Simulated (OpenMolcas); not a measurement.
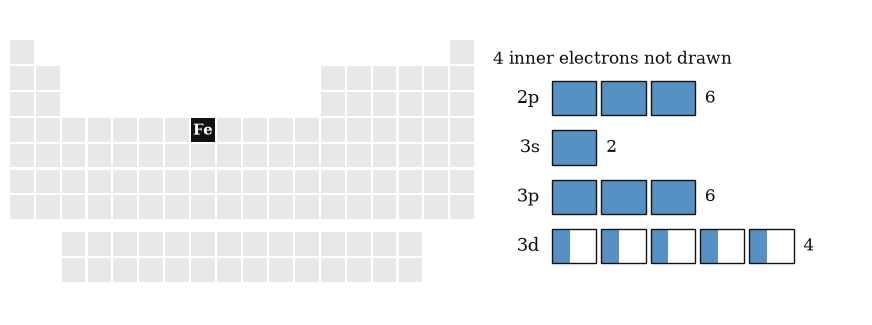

Left, the place of iron in the periodic table; right, the outer shells of the leading configuration of the lowest level: a box for each of the 2l + 1 orbitals, shaded by the share of the shell that is filled, with the electron count at the right.

**Run report: Fe⁴⁺, multiconfigurational calculation (part 1 of 2)**

Fe⁴⁺, among 2 point charges of −3 e at 2 Å, linear (D∞h), whose field is part of the energies. Computed at this level: state-averaged CASSCF, active space 4 electrons in the shell 3d, basis ANO-RCC-VDZP, DKH2 scalar Hamiltonian, spin-orbit coupling by RASSI with atomic mean-field integrals (OpenMolcas).

### Input
```
&GATEWAY
Coord
1

Fe 0.0 0.0 0.0
Basis=ANO-RCC-VDZP
Group=XYZ
NoMove
AngMom=0.0 0.0 0.0
AMFI
XField
1 Angstrom 0
0.000000 0.000000 2.000000 -3.000000
&SEWARD
&RASSCF
FileOrb=start.orb
Symmetry=1
Spin=5
nActEl=4 0 0
Inactive=3 6
Ras2=5 0
CIRoot=5 5 1
SDav=5
CIMx=300
Iter=120 100
PrWF=0.3
OrbListing=Nothing
MaxOrb=0
>>> COPY $Project.JobIph JOB001
&RASSCF
FileOrb=start.orb
Symmetry=1
Spin=3
nActEl=4 0 0
Inactive=3 6
Ras2=5 0
CIRoot=45 45 1
SDav=45
CIMx=300
Iter=120 100
PrWF=0.3
OrbListing=Nothing
MaxOrb=0
>>> COPY $Project.JobIph JOB002
&RASSCF
FileOrb=start.orb
Symmetry=1
Spin=1
nActEl=4 0 0
Inactive=3 6
Ras2=5 0
CIRoot=50 50 1
SDav=50
CIMx=300
Iter=120 100
PrWF=0.3
OrbListing=Nothing
MaxOrb=0
>>> COPY $Project.JobIph JOB003
&RASSI
NrOfJobIphs=3 5 45 50
1 2 3 4 5
1 2 3 4 5 6 7 8 9 10 11 12 13 14 15 16 17 18 19 20 21 22 23 24 25 26 27
28 29 30 31 32 33 34 35 36 37 38 39 40 41 42 43 44 45
1 2 3 4 5 6 7 8 9 10 11 12 13 14 15 16 17 18 19 20 21 22 23 24 25 26 27
28 29 30 31 32 33 34 35 36 37 38 39 40 41 42 43 44 45 46 47 48 49 50
IphNames
JOB001
JOB002
JOB003
EJob
SpinOrbit
DIPRint=1.0
SOCoupling=1000.0
Subsets=2
Property=9
'ANGMOM' 1 'ANGMOM' 2 'ANGMOM' 3 'MLTPL  1' 1 'MLTPL  1' 2 'MLTPL  1' 3
'AMFI' 1 'AMFI' 2 'AMFI' 3
SOProperty=3
'ANGMOM' 1 'ANGMOM' 2 'ANGMOM' 3
```

The file start.orb holds starting orbitals from an earlier step. A driver script formed the levels outside the program, from RASSI's spin-orbit matrix and the active-space energies, averaged over the components of each term or state.

### Log (extracts)
```
--- SEWARD ---
Basis set label: FE.ANO-RCC...5S4P2D1F.

      Electronic valence basis set:
      ------------------
      Associated Effective Charge  26.000000 au
      Associated Actual Charge     26.000000 au
      Nuclear Model: Point charge

      Shell  nPrim  nBasis  Cartesian Spherical Contaminant
         s      21       5        X
         p      15       4        X
         d      10       2                 X
         f       6       1                 X
                  Relativistic Douglas-Kroll-Hess integrals:
                    - DKH order of Hamiltonian: 2
                    - DKH order of Properties : 0
                  Atomic mean-field integrals
--- RASSCF ---
Wave function specifications:
      -----------------------------

      Number of closed shell electrons          18
      Number of electrons in active shells       4
      Max number of holes in RAS1 space          0
      Max nr of electrons in RAS3 space          0
      Number of inactive orbitals                9
      Number of active orbitals                  5
      Number of secondary orbitals              20
      Spin quantum number                      2.0
      State symmetry                             1
Orbital specifications:
      -----------------------

      Symmetry species                           1   2
                                                ag  au
      Frozen orbitals                            0   0
      Inactive orbitals                          3   6
      Active orbitals                            5   0
      RAS1 orbitals                              0   0
      RAS2 orbitals                              5   0
      RAS3 orbitals                              0   0
      Secondary orbitals                         7  13
      Deleted orbitals                           0   0
      Number of basis functions                 15  19
      Number of CSFs                             5
      Number of root(s) required                 5
      Iter CI   SX   CI       RASSCF       Energy    max ROT     max BLB   max BLB  Level Ln srch  Step   QN
          iter iter root      energy       change     param      element    value   shift minimum  type update
 Nr of preliminary CI iterations:   1
      Total energies have been shifted. Add                -1000.00 au
        1   1    7    0  -273.25756804    0.00E+00  -2.43E-01*   6  12 2 -6.99E-01*  0.00   0.00    SX    NO
        2   1    7    0  -273.83684581   -5.79E-01*  3.16E-02    5  11 2  2.42E-01*  0.00   0.00    SX    NO
        3   1    6    0  -273.85267254   -1.58E-02*  2.30E-02    6  12 2 -4.17E-02*  0.00   0.00    SX    NO
        4   1    6    0  -273.85453254   -1.86E-03*  1.12E-02    5  11 2  2.45E-02*  0.00   0.00    SX    NO
        5   1    6    0  -273.85493293   -4.00E-04*  4.22E-03    6  12 2 -1.14E-02*  0.00   0.67    QN   YES
        6   1    5    0  -273.85506631   -1.33E-04*  2.58E-04    6  12 2 -2.57E-04*  0.00   1.02    QN   YES
        7   1    4    0  -273.85506642   -1.12E-07* -8.78E-05    6  10 1 -1.02E-04*  0.00   0.78    QN   YES
        8   1    4    0  -273.85506644   -1.47E-08*  8.16E-06    4  10 2  7.29E-06   0.00   0.94    QN   YES
        9   1    3    0  -273.85506644   -1.50E-10  -3.43E-07    6  12 2 -1.01E-06   0.00   0.94    QN   YES
      Convergence after  9 iterations
       10   1    3    0  -273.85506644   -9.09E-13  -3.43E-07    5  11 2  5.51E-08   0.00   0.94    QN   YES
      Natural orbitals and occupation numbers for root  1
      sym 1:   1.000000   0.000000   1.000000   1.000000   1.000000
      Natural orbitals and occupation numbers for root  2
      sym 1:   1.000000   1.000000   1.000000   0.000000   1.000000
      Natural orbitals and occupation numbers for root  3
      sym 1:   1.000000   1.000000   0.000000   1.000000   1.000000
::    RASSCF root number  1 Total energy:  -1273.88808354
::    RASSCF root number  2 Total energy:  -1273.86769955
::    RASSCF root number  3 Total energy:  -1273.86769955
::    RASSCF root number  4 Total energy:  -1273.82592477
::    RASSCF root number  5 Total energy:  -1273.82592477
--- RASSCF ---
Wave function specifications:
      -----------------------------

      Number of closed shell electrons          18
      Number of electrons in active shells       4
      Max number of holes in RAS1 space          0
      Max nr of electrons in RAS3 space          0
      Number of inactive orbitals                9
      Number of active orbitals                  5
      Number of secondary orbitals              20
      Spin quantum number                      1.0
      State symmetry                             1
Orbital specifications:
      -----------------------

      Symmetry species                           1   2
                                                ag  au
      Frozen orbitals                            0   0
      Inactive orbitals                          3   6
      Active orbitals                            5   0
      RAS1 orbitals                              0   0
      RAS2 orbitals                              5   0
      RAS3 orbitals                              0   0
      Secondary orbitals                         7  13
      Deleted orbitals                           0   0
      Number of basis functions                 15  19
      Number of CSFs                            45
      Number of root(s) required                45
      Iter CI   SX   CI       RASSCF       Energy    max ROT     max BLB   max BLB  Level Ln srch  Step   QN
          iter iter root      energy       change     param      element    value   shift minimum  type update
 Nr of preliminary CI iterations:   1
      Total energies have been shifted. Add                -1000.00 au
        1   1    7    0  -273.66880823    0.00E+00  -1.50E-02    4  11 1 -1.72E-02*  0.00   0.00    SX    NO
        2   1    6    0  -273.66963714   -8.29E-04*  5.15E-03    6  12 2 -1.45E-02*  0.00   0.00    SX    NO
        3   1    6    0  -273.66974808   -1.11E-04* -2.62E-03    6  12 2  5.71E-03*  0.00   0.00    SX    NO
        4   1    6    0  -273.66977230   -2.42E-05*  1.23E-03    6  12 2 -2.80E-03*  0.00   0.00    SX    NO
        5   1    5    0  -273.66977782   -5.52E-06*  3.96E-04    6  12 2  1.33E-03*  0.00   0.68    QN   YES
        6   1    4    0  -273.66977944   -1.62E-06*  4.35E-06    5  10 1  3.60E-06   0.00   1.00    QN   YES
        7   1    3    0  -273.66977944   -3.50E-11  -1.23E-06    5  10 1 -1.38E-06   0.00   0.73    QN   YES
      Convergence after  7 iterations
        8   1    3    0  -273.66977944   -5.23E-12  -1.23E-06    5   9 1 -2.41E-08   0.00   0.73    QN   YES
      Natural orbitals and occupation numbers for root  1
      sym 1:   0.976991   0.046018   1.000000   1.000000   0.976991
      Natural orbitals and occupation numbers for root  2
      sym 1:   0.976991   0.046018   1.000000   1.000000   0.976991
      Natural orbitals and occupation numbers for root  3
      sym 1:   1.127574   0.267525   0.738663   0.738663   1.127574
::    RASSCF root number  1 Total energy:  -1273.75902446
::    RASSCF root number  2 Total energy:  -1273.75902446
::    RASSCF root number  3 Total energy:  -1273.75779901
::    RASSCF root number  4 Total energy:  -1273.75779901
::    RASSCF root number  5 Total energy:  -1273.74894829
::    RASSCF root number  6 Total energy:  -1273.74894829
::    RASSCF root number  7 Total energy:  -1273.74821009
::    RASSCF root number  8 Total energy:  -1273.74821009
::    RASSCF root number  9 Total energy:  -1273.74173475
::    RASSCF root number 10 Total energy:  -1273.74173475
::    RASSCF root number 11 Total energy:  -1273.74098310
::    RASSCF root number 12 Total energy:  -1273.73889835
::    RASSCF root number 13 Total energy:  -1273.73889835
::    RASSCF root number 14 Total energy:  -1273.73446987
::    RASSCF root number 15 Total energy:  -1273.73446987
::    RASSCF root number 16 Total energy:  -1273.72554253
::    RASSCF root number 17 Total energy:  -1273.72404377
::    RASSCF root number 18 Total energy:  -1273.72345485
::    RASSCF root number 19 Total energy:  -1273.72345485
::    RASSCF root number 20 Total energy:  -1273.71941984
::    RASSCF root number 21 Total energy:  -1273.71941984
::    RASSCF root number 22 Total energy:  -1273.70176992
::    RASSCF root number 23 Total energy:  -1273.70171067
::    RASSCF root number 24 Total energy:  -1273.70171067
::    RASSCF root number 25 Total energy:  -1273.68463530
::    RASSCF root number 26 Total energy:  -1273.68463530
::    RASSCF root number 27 Total energy:  -1273.68144848
::    RASSCF root number 28 Total energy:  -1273.68144848
::    RASSCF root number 29 Total energy:  -1273.68070592
::    RASSCF root number 30 Total energy:  -1273.68070592
--- RASSCF ---
Wave function specifications:
      -----------------------------

      Number of closed shell electrons          18
      Number of electrons in active shells       4
      Max number of holes in RAS1 space          0
      Max nr of electrons in RAS3 space          0
      Number of inactive orbitals                9
      Number of active orbitals                  5
      Number of secondary orbitals              20
      Spin quantum number                      0.0
      State symmetry                             1
Orbital specifications:
      -----------------------

      Symmetry species                           1   2
                                                ag  au
      Frozen orbitals                            0   0
      Inactive orbitals                          3   6
      Active orbitals                            5   0
      RAS1 orbitals                              0   0
      RAS2 orbitals                              5   0
      RAS3 orbitals                              0   0
      Secondary orbitals                         7  13
      Deleted orbitals                           0   0
      Number of basis functions                 15  19
      Number of CSFs                            50
      Number of root(s) required                50
      Iter CI   SX   CI       RASSCF       Energy    max ROT     max BLB   max BLB  Level Ln srch  Step   QN
          iter iter root      energy       change     param      element    value   shift minimum  type update
 Nr of preliminary CI iterations:   1
      Total energies have been shifted. Add                -1000.00 au
        1   1    7    0  -273.57762944    0.00E+00  -6.72E-03    4  11 1 -7.74E-03*  0.00   0.00    SX    NO
        2   1    6    0  -273.57784651   -2.17E-04*  2.31E-03    6  12 2 -7.42E-03*  0.00   0.00    SX    NO
        3   1    6    0  -273.57787438   -2.79E-05* -1.17E-03    6  12 2  2.84E-03*  0.00   0.00    SX    NO
        4   1    5    0  -273.57788035   -5.96E-06* -5.44E-04    6  12 2 -1.39E-03*  0.00   0.00    SX    NO
        5   1    5    0  -273.57788167   -1.32E-06* -1.74E-04    6  12 2  6.50E-04*  0.00   0.68    QN   YES
        6   1    3    0  -273.57788204   -3.76E-07*  6.94E-07    6  10 1 -5.75E-07   0.00   1.00    QN   YES
        7   1    2    0  -273.57788204   -2.27E-12   1.66E-07    6  10 1  1.87E-07   0.00   0.91    QN   YES
      Convergence after  7 iterations
        8   1    2    0  -273.57788204   -4.55E-13   1.66E-07    6  13 1 -3.06E-08   0.00   0.91    QN   YES
      Natural orbitals and occupation numbers for root  1
      sym 1:   1.000000  -0.000000   1.000000   1.000000   1.000000
      Natural orbitals and occupation numbers for root  2
      sym 1:   1.000000  -0.000000   1.000000   1.000000   1.000000
      Natural orbitals and occupation numbers for root  3
      sym 1:   1.066680   0.237895   0.814372   1.066680   0.814372
::    RASSCF root number  1 Total energy:  -1273.70695919
::    RASSCF root number  2 Total energy:  -1273.70695919
::    RASSCF root number  3 Total energy:  -1273.69162018
::    RASSCF root number  4 Total energy:  -1273.68898213
::    RASSCF root number  5 Total energy:  -1273.68898213
::    RASSCF root number  6 Total energy:  -1273.68650759
::    RASSCF root number  7 Total energy:  -1273.68650759
::    RASSCF root number  8 Total energy:  -1273.68323206
::    RASSCF root number  9 Total energy:  -1273.68323206
::    RASSCF root number 10 Total energy:  -1273.67623372
::    RASSCF root number 11 Total energy:  -1273.67623372
::    RASSCF root number 12 Total energy:  -1273.67357211
::    RASSCF root number 13 Total energy:  -1273.67357211
::    RASSCF root number 14 Total energy:  -1273.66982485
::    RASSCF root number 15 Total energy:  -1273.66982485
::    RASSCF root number 16 Total energy:  -1273.66330922
::    RASSCF root number 17 Total energy:  -1273.66330922
::    RASSCF root number 18 Total energy:  -1273.66067034
::    RASSCF root number 19 Total energy:  -1273.65758613
::    RASSCF root number 20 Total energy:  -1273.65758613
::    RASSCF root number 21 Total energy:  -1273.65289429
::    RASSCF root number 22 Total energy:  -1273.65289429
::    RASSCF root number 23 Total energy:  -1273.65002423
::    RASSCF root number 24 Total energy:  -1273.65002423
::    RASSCF root number 25 Total energy:  -1273.64362546
::    RASSCF root number 26 Total energy:  -1273.62268795
::    RASSCF root number 27 Total energy:  -1273.62268795
::    RASSCF root number 28 Total energy:  -1273.61406933
::    RASSCF root number 29 Total energy:  -1273.61406933
::    RASSCF root number 30 Total energy:  -1273.58772301
```

(Continued in part 2.) Outcome of the run: converged.

Cost: the OpenMolcas run behind this took 30 s (wall time) on one thread (processor not recorded).
